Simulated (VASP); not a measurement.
# CdSe: electron bands, by element

CdSe (space group F4̄3m, No. 216), with a = 6.050 Å. An LDA calculation with spin–orbit coupling by VASP (a plane-wave cutoff of 350 eV and 6 × 6 × 6 k-points). The size of the dots shows how much of each state lies on each element, as shares of the weight projected on atoms.

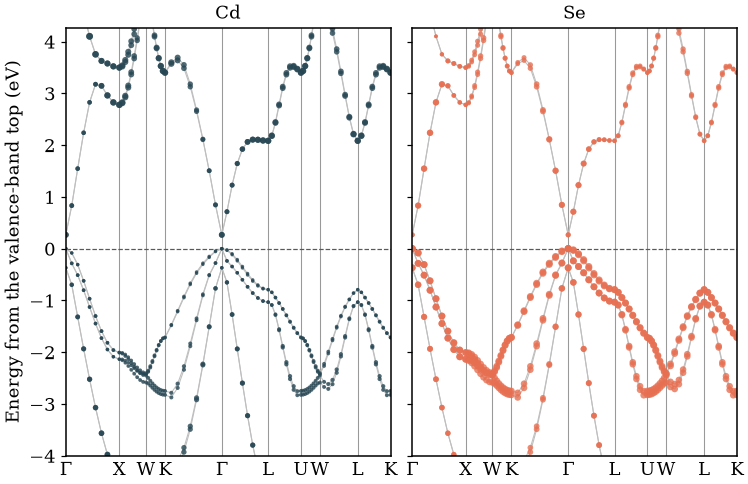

At the valence-band top, at Γ, 81 % of the weight lies on Se and 19 % on Cd. At the conduction-band bottom, at Γ, 57 % of the weight lies on Cd and 43 % on Se. Both band edges lie at Γ on this path. The smallest gap on the path, 0.27 eV, is a vertical one to within 0.01 eV. Gaps from LDA tend to fall short of measured ones, often by a third or more.

Cost of the run (VASP, SCF and bands, LDA, spin-orbit, CdSe, 2 atoms, k-mesh 6×6×6, cutoff 350 eV): 36 s of wall time on 4 MPI ranks of Intel Xeon Platinum 8259CL at 2.50GHz (Skylake/Cascade Lake), shared host.
